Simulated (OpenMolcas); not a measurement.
**Multiconfigurational calculation, with input and output: Cu³⁺**

- system: Cu³⁺, among 5 point charges of −1 e at 1.97 Å, trigonal bipyramid (D3h), axial distortion 0.96, whose field is part of the energies.
- method: state-averaged CASSCF, active space 8 electrons in the shell 3d, basis ANO-RCC-VDZP, DKH2 scalar Hamiltonian, spin-orbit coupling by RASSI with atomic mean-field integrals (OpenMolcas)

### Input file
```
&GATEWAY
Coord
1

Cu 0.0 0.0 0.0
Basis=ANO-RCC-VDZP
Group=NoSym
NoMove
AngMom=0.0 0.0 0.0
AMFI
XField
5 Angstrom 0
1.970000 0.000000 0.000000 -1.000000
-0.985000 1.706070 0.000000 -1.000000
-0.985000 -1.706070 0.000000 -1.000000
0.000000 0.000000 1.891200 -1.000000
0.000000 0.000000 -1.891200 -1.000000
&SEWARD
&RASSCF
FileOrb=start.orb
Symmetry=1
Spin=3
nActEl=8 0 0
Inactive=9
Ras2=5
CIRoot=10 10 1
SDav=10
CIMx=300
Iter=120 100
PrWF=0.3
OrbListing=Nothing
MaxOrb=0
>>> COPY $Project.JobIph JOB001
&RASSCF
FileOrb=start.orb
Symmetry=1
Spin=1
nActEl=8 0 0
Inactive=9
Ras2=5
CIRoot=15 15 1
SDav=15
CIMx=300
Iter=120 100
PrWF=0.3
OrbListing=Nothing
MaxOrb=0
>>> COPY $Project.JobIph JOB002
&RASSI
NrOfJobIphs=2 10 15
1 2 3 4 5 6 7 8 9 10
1 2 3 4 5 6 7 8 9 10 11 12 13 14 15
IphNames
JOB001
JOB002
EJob
SpinOrbit
DIPRint=1.0
SOCoupling=1000.0
Subsets=2
Property=9
'ANGMOM' 1 'ANGMOM' 2 'ANGMOM' 3 'MLTPL  1' 1 'MLTPL  1' 2 'MLTPL  1' 3
'AMFI' 1 'AMFI' 2 'AMFI' 3
SOProperty=3
'ANGMOM' 1 'ANGMOM' 2 'ANGMOM' 3
```

The file start.orb holds starting orbitals from an earlier step. A driver script formed the levels outside the program, from RASSI's spin-orbit matrix and the active-space energies, averaged over the components of each term or state.

Launched with:
```bash
OMP_NUM_THREADS=1 MOLCAS_MEM=1689 MOLCAS_PROJECT=a pymolcas a.inp > a.log  # once for each step of the input, in one work folder
```

### Output (extracts)
```
--- SEWARD ---
Basis set label: CU.ANO-RCC...5S4P2D1F.

      Electronic valence basis set:
      ------------------
      Associated Effective Charge  29.000000 au
      Associated Actual Charge     29.000000 au
      Nuclear Model: Point charge

      Shell  nPrim  nBasis  Cartesian Spherical Contaminant
         s      21       5        X
         p      15       4        X
         d      10       2                 X
         f       6       1                 X
                  Relativistic Douglas-Kroll-Hess integrals:
                    - DKH order of Hamiltonian: 2
                    - DKH order of Properties : 0
                  Atomic mean-field integrals
--- RASSCF ---
Wave function specifications:
      -----------------------------

      Number of closed shell electrons          18
      Number of electrons in active shells       8
      Max number of holes in RAS1 space          0
      Max nr of electrons in RAS3 space          0
      Number of inactive orbitals                9
      Number of active orbitals                  5
      Number of secondary orbitals              20
      Spin quantum number                      1.0
      State symmetry                             1
Orbital specifications:
      -----------------------

      Symmetry species                           1
                                                 a
      Frozen orbitals                            0
      Inactive orbitals                          9
      Active orbitals                            5
      RAS1 orbitals                              0
      RAS2 orbitals                              5
      RAS3 orbitals                              0
      Secondary orbitals                        20
      Deleted orbitals                           0
      Number of basis functions                 34
      Number of CSFs                            10
      Number of root(s) required                10
      Iter CI   SX   CI       RASSCF       Energy    max ROT     max BLB   max BLB  Level Ln srch  Step   QN
          iter iter root      energy       change     param      element    value   shift minimum  type update
 Nr of preliminary CI iterations:   1
      Total energies have been shifted. Add                -1000.00 au
        1   1    6    0  -654.56482683    0.00E+00  -1.50E-01*  12  25 1  7.69E-01*  0.00   0.00    SX    NO
        2   1    7    0  -654.87112524   -3.06E-01* -7.96E-02    7  20 1  4.85E-01*  0.00   0.00    SX    NO
        3   1    6    0  -654.91683263   -4.57E-02* -6.52E-02    9  22 1 -2.87E-01*  0.00   0.00    SX    NO
        4   1    7    0  -654.94377174   -2.69E-02* -5.09E-02    7  20 1  2.32E-01*  0.00   0.00    SX    NO
        5   1    6    0  -654.95503960   -1.13E-02* -2.07E-02    9  22 1 -1.85E-01*  0.00   0.55    LS   YES
        6   1    6    0  -654.97927390   -2.42E-02* -2.60E-03   12  25 1  1.71E-02*  0.00   1.11    QN   YES
        7   1    5    0  -654.97950766   -2.34E-04*  6.40E-05    7  20 1  1.16E-03*  0.00   0.97    QN   YES
        8   1    4    0  -654.97950811   -4.52E-07* -8.44E-06    7  20 1  9.44E-05   0.00   1.05    QN   YES
        9   1    3    0  -654.97950812   -3.87E-09  -1.50E-06   12  25 1  6.50E-06   0.00   1.09    QN   YES
      Convergence after  9 iterations
       10   1    3    0  -654.97950812   -3.57E-11  -1.50E-06    9  22 1 -4.59E-07   0.00   1.09    QN   YES
      Natural orbitals and occupation numbers for root  1
      sym 1:   1.000000   2.000000   1.000000   2.000000   2.000000
      Natural orbitals and occupation numbers for root  2
      sym 1:   2.000000   2.000000   1.000000   2.000000   1.000000
      Natural orbitals and occupation numbers for root  3
      sym 1:   2.000000   1.730349   1.730349   1.269651   1.269651
::    RASSCF root number  1 Total energy:  -1655.01426499
::    RASSCF root number  2 Total energy:  -1655.01426499
::    RASSCF root number  3 Total energy:  -1655.01068410
::    RASSCF root number  4 Total energy:  -1655.01068410
::    RASSCF root number  5 Total energy:  -1655.00752106
::    RASSCF root number  6 Total energy:  -1655.00526760
::    RASSCF root number  7 Total energy:  -1655.00526629
::    RASSCF root number  8 Total energy:  -1654.91207349
::    RASSCF root number  9 Total energy:  -1654.91207349
::    RASSCF root number 10 Total energy:  -1654.90298106
--- RASSCF ---
Wave function specifications:
      -----------------------------

      Number of closed shell electrons          18
      Number of electrons in active shells       8
      Max number of holes in RAS1 space          0
      Max nr of electrons in RAS3 space          0
      Number of inactive orbitals                9
      Number of active orbitals                  5
      Number of secondary orbitals              20
      Spin quantum number                      0.0
      State symmetry                             1
Orbital specifications:
      -----------------------

      Symmetry species                           1
                                                 a
      Frozen orbitals                            0
      Inactive orbitals                          9
      Active orbitals                            5
      RAS1 orbitals                              0
      RAS2 orbitals                              5
      RAS3 orbitals                              0
      Secondary orbitals                        20
      Deleted orbitals                           0
      Number of basis functions                 34
      Number of CSFs                            15
      Number of root(s) required                15
      Iter CI   SX   CI       RASSCF       Energy    max ROT     max BLB   max BLB  Level Ln srch  Step   QN
          iter iter root      energy       change     param      element    value   shift minimum  type update
 Nr of preliminary CI iterations:   1
      Total energies have been shifted. Add                -1000.00 au
        1   1    5    0  -654.88279889    0.00E+00   3.16E-03   14  27 1 -1.21E-02*  0.00   0.00    SX    NO
        2   1    6    0  -654.88287693   -7.80E-05* -2.00E-03    9  22 1 -1.10E-02*  0.00   0.00    SX    NO
        3   1    6    0  -654.88289629   -1.94E-05* -1.79E-03    9  22 1  7.75E-03*  0.00   0.00    SX    NO
        4   1    6    0  -654.88290919   -1.29E-05* -1.50E-03    9  22 1 -6.79E-03*  0.00   0.00    SX    NO
        5   1    6    0  -654.88291850   -9.31E-06* -6.86E-04    9  22 1  5.71E-03*  0.00   0.54    LS   YES
        6   1    3    0  -654.88294181   -2.33E-05* -3.40E-06   12  25 1 -2.05E-05   0.00   1.00    QN   YES
        7   1    3    0  -654.88294181   -4.03E-10   2.63E-07    9  22 1 -2.50E-06   0.00   1.05    QN   YES
      Convergence after  7 iterations
        8   1    3    0  -654.88294181   -6.59E-12   2.63E-07    9  22 1 -3.14E-07   0.00   1.05    QN   YES
      Natural orbitals and occupation numbers for root  1
      sym 1:   1.620763   1.379237   1.379236   1.620763   2.000000
      Natural orbitals and occupation numbers for root  2
      sym 1:   2.000000   1.379327   1.620763   1.620763   1.379146
      Natural orbitals and occupation numbers for root  3
      sym 1:   1.925015   1.925015   1.518138   1.113694   1.518138
::    RASSCF root number  1 Total energy:  -1654.92938376
::    RASSCF root number  2 Total energy:  -1654.92938376
::    RASSCF root number  3 Total energy:  -1654.92808382
::    RASSCF root number  4 Total energy:  -1654.92463409
::    RASSCF root number  5 Total energy:  -1654.92463409
::    RASSCF root number  6 Total energy:  -1654.88660649
::    RASSCF root number  7 Total energy:  -1654.88572966
::    RASSCF root number  8 Total energy:  -1654.88572966
::    RASSCF root number  9 Total energy:  -1654.88151867
::    RASSCF root number 10 Total energy:  -1654.88151867
::    RASSCF root number 11 Total energy:  -1654.87609422
::    RASSCF root number 12 Total energy:  -1654.87608538
::    RASSCF root number 13 Total energy:  -1654.87245485
::    RASSCF root number 14 Total energy:  -1654.87245485
::    RASSCF root number 15 Total energy:  -1654.68981525
--- RASSI ---
SPIN-FREE ENERGIES:
  (Shifted by EMIN (a.u.) =      -1655.0142649896)

 SF State       Relative EMIN(au)   Rel lowest level(eV)    D:o, cm**(-1)      L_eff

     1             0.0000000000        0.0000000000              0.0000         3.0
     2             0.0000000000        0.0000000000              0.0000         3.0
     3             0.0035808857        0.0974408650            785.9136         3.0
     4             0.0035808857        0.0974408650            785.9136         3.0
     5             0.0067439250        0.1835115477           1480.1205         3.0
     6             0.0089973878        0.2448313947           1974.6984         3.0
     7             0.0089986992        0.2448670793           1974.9862         3.0
    11             0.0848812285        2.3097358948          18629.2763         2.0
    12             0.0848812285        2.3097358948          18629.2763         2.0
    13             0.0861811696        2.3451090935          18914.5804         2.1
    14             0.0896308975        2.4389809714          19671.7082         2.0
    15             0.0896308975        2.4389809714          19671.7082         2.0
     8             0.1021914982        2.7807723289          22428.4414         1.0
     9             0.1021914982        2.7807723289          22428.4414         1.0
    10             0.1112839267        3.0281899130          24423.9988         1.0
    16             0.1276585021        3.4737648072          28017.8027         4.0
    17             0.1285353293        3.4976244921          28210.2440         4.0
    18             0.1285353293        3.4976244921          28210.2440         4.0
    19             0.1327463238        3.6122114907          29134.4505         4.0
    20             0.1327463238        3.6122114907          29134.4505         4.0
    21             0.1381707703        3.7598181974          30324.9789         4.0
    22             0.1381796069        3.7600586554          30326.9183         4.0
    23             0.1418101428        3.8588505698          31123.7288         4.0
    24             0.1418101428        3.8588505698          31123.7288         4.0
    25             0.3244497378        8.8287271321          71208.4866         0.0
     Dipole printing threshold changed to   1.00000000E+00

++ Dipole transition strengths (spin-free states):
   -----------------------------------------------
     for osc. strength at least  1.00000000E+00

  ( Max oscillator strength is only    4.8338178134238160E-007 )
--
Eigenvalues of complex Hamiltonian:
   -----------------------------------
  (Shifted by EMIN (a.u.) =      -1655.0142649896)

 SO State       Relative EMIN(au)   Rel lowest level(eV)    D:o, cm**(-1)     J-value

     1            -0.0054168119        0.0000000000              0.0000         2.8
     2            -0.0054167332        0.0000021418              0.0173         2.8
     3            -0.0047201597        0.0189568726            152.8975         3.5
     4            -0.0047201597        0.0189568718            152.8975         3.5
     5            -0.0028400494        0.0701172798            565.5340         3.8
     6            -0.0028400494        0.0701172805            565.5340         3.8
     7            -0.0014124199        0.1089650568            878.8625         4.0
     8             0.0024072435        0.2129033934           1717.1817         1.6
     9             0.0024072435        0.2129033934           1717.1817         1.6
    10             0.0049949109        0.2833174104           2285.1090         2.3
    11             0.0049949110        0.2833174118           2285.1090         2.3
    12             0.0052807972        0.2910967721           2347.8538         2.8
    13             0.0052807972        0.2910967737           2347.8538         2.8
    14             0.0057339623        0.3034280236           2447.3121         3.0
    15             0.0099768661        0.4188833180           3378.5218         1.4
    16             0.0099780903        0.4189166303           3378.7905         1.4
    17             0.0115030757        0.4604135962           3713.4861         2.0
    18             0.0115030757        0.4604135954           3713.4861         2.0
    19             0.0131201654        0.5044168499           4068.3963         2.0
    20             0.0158151646        0.5777515139           4659.8802         1.2
    21             0.0158151646        0.5777515134           4659.8802         1.2
    22             0.0832931176        2.4139201544          19469.5791         1.0
    23             0.0832931176        2.4139201546          19469.5791         1.0
    24             0.0850178655        2.4608529374          19848.1175         2.1
    25             0.0876448125        2.5323358071          20424.6657         1.8
    26             0.0876448125        2.5323358072          20424.6657         1.8
    27             0.1022825324        2.9306484560          23637.2739         1.0
    28             0.1022825324        2.9306484559          23637.2739         1.0
    29             0.1036916629        2.9689928488          23946.5423         1.5
    30             0.1036916629        2.9689928488          23946.5423         1.5
    31             0.1042635486        2.9845546528          24072.0567         1.5
    32             0.1043444613        2.9867564004          24089.8150         1.0
    33             0.1122849736        3.2028287461          25832.5560         1.2
    34             0.1122849736        3.2028287462          25832.5560         1.2
    35             0.1125494049        3.2100242886          25890.5919         1.2
    36             0.1278897643        3.6274567345          29257.4117         3.9
    37             0.1287072297        3.6497010995          29436.8246         3.9
    38             0.1287072297        3.6497010995          29436.8246         3.9
    39             0.1328847121        3.7633761886          30353.6760         3.5
    40             0.1328847121        3.7633761886          30353.6760         3.5
    41             0.1383020726        3.9107900769          31542.6492         2.9
Weights of the five most important spin-orbit-free states for each spin-orbit state.

 SO State  Total energy (au)           Spin-free states, spin, and weights
 -------------------------------------------------------------------------------------------------------
    1        -0.005417       1 1.0  0.4667    2 1.0  0.4667    6 1.0  0.0657   22 0.0  0.0008    4 1.0  0.0000
    2        -0.005417       1 1.0  0.4667    2 1.0  0.4667    7 1.0  0.0657   21 0.0  0.0008    3 1.0  0.0000
    3        -0.004720       2 1.0  0.5948    3 1.0  0.1919    4 1.0  0.1919    6 1.0  0.0102    7 1.0  0.0102
    4        -0.004720       1 1.0  0.5948    3 1.0  0.1919    4 1.0  0.1919    6 1.0  0.0102    7 1.0  0.0102
    5        -0.002840       3 1.0  0.5555    5 1.0  0.1780    2 1.0  0.1327    1 1.0  0.1327   17 0.0  0.0010
    6        -0.002840       4 1.0  0.5555    5 1.0  0.1780    2 1.0  0.1327    1 1.0  0.1327   18 0.0  0.0010
    7        -0.001412       5 1.0  0.4604    4 1.0  0.2691    3 1.0  0.2691   16 0.0  0.0010   13 0.0  0.0004
    8         0.002407       6 1.0  0.4996    7 1.0  0.4995   24 0.0  0.0005   23 0.0  0.0005    4 1.0  0.0000
    9         0.002407       6 1.0  0.4996    7 1.0  0.4995   23 0.0  0.0005   24 0.0  0.0005    4 1.0  0.0000
   10         0.004995       2 1.0  0.3496    4 1.0  0.3054    3 1.0  0.3054    7 1.0  0.0194    6 1.0  0.0194
   11         0.004995       1 1.0  0.3496    3 1.0  0.3054    4 1.0  0.3054    7 1.0  0.0194    6 1.0  0.0194
   12         0.005281       5 1.0  0.3783    1 1.0  0.2938    2 1.0  0.2938    4 1.0  0.0330   14 0.0  0.0009
```

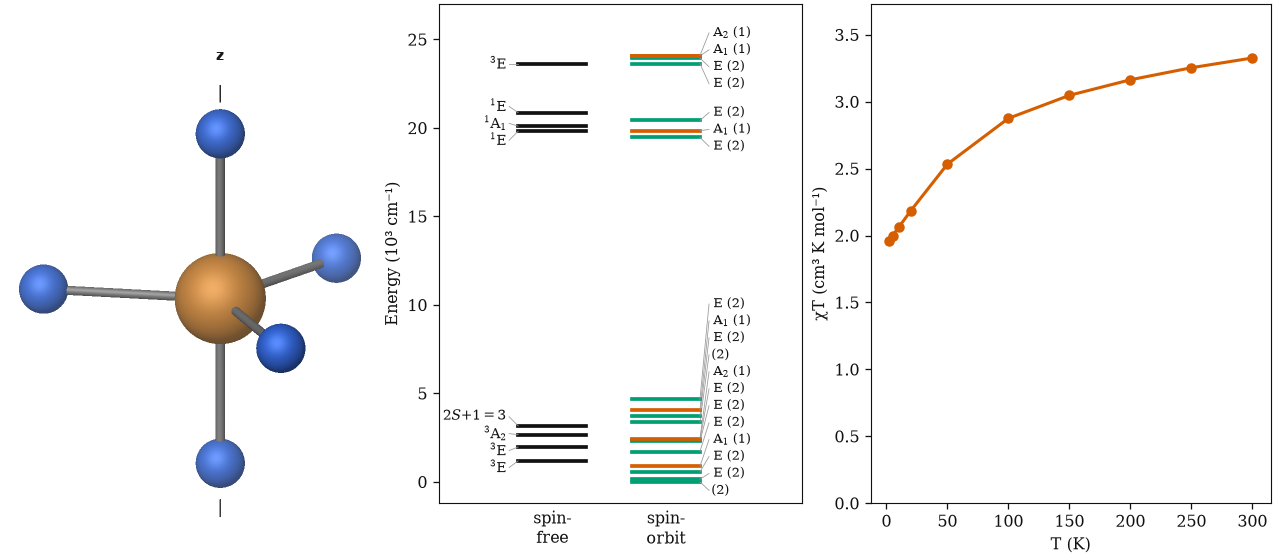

**Figure 1.** Cu³⁺ (3d⁸) among 5 point charges of −1 e at 1.97 Å, arranged as: trigonal bipyramid (D3h), axial distortion 0.96, with its levels and susceptibility. Labels give the representation in O, Td, D4 or D3 as the site allows (double group for half-integer spin) where it could be assigned and, in brackets, the degeneracy; spin-free states, where drawn, share the zero of the spin-orbit levels. Powder susceptibility by Van Vleck's formula. The ground level is doubly degenerate, 100 % from states of spin multiplicity 3. Its principal g values are 0.00, 0.00 and 7.87, easy-axis. The next level lies at 153 cm⁻¹ (E). The lowest spin-free state is ³E, from the free-ion F term; of the same spin there follow at 786 cm⁻¹ (³E), 1,480 cm⁻¹ (³A₂) and 22,400 cm⁻¹ (³E) above it. χT is 1.96 cm³ K mol⁻¹ at 2 K and 3.33 at 300 K, an effective moment of 5.16 μB.

### Summary

- outcome: converged
- energy of the lowest spin-free term: −1655.01426 hartree
- energy of the lowest spin-orbit level: −1655.01968 hartree
- largest spread among components of a term: 0.3 cm⁻¹
- hardware: 1 thread of Arm Neoverse V1, 112 GiB of memory available, shared host
- wall time: 5.2 s

### Notes

Without dynamic correlation the splittings between terms come out too large, often by 20 to 50 %. To bear in mind: point charges lack covalency, field too small at true ligand charges.
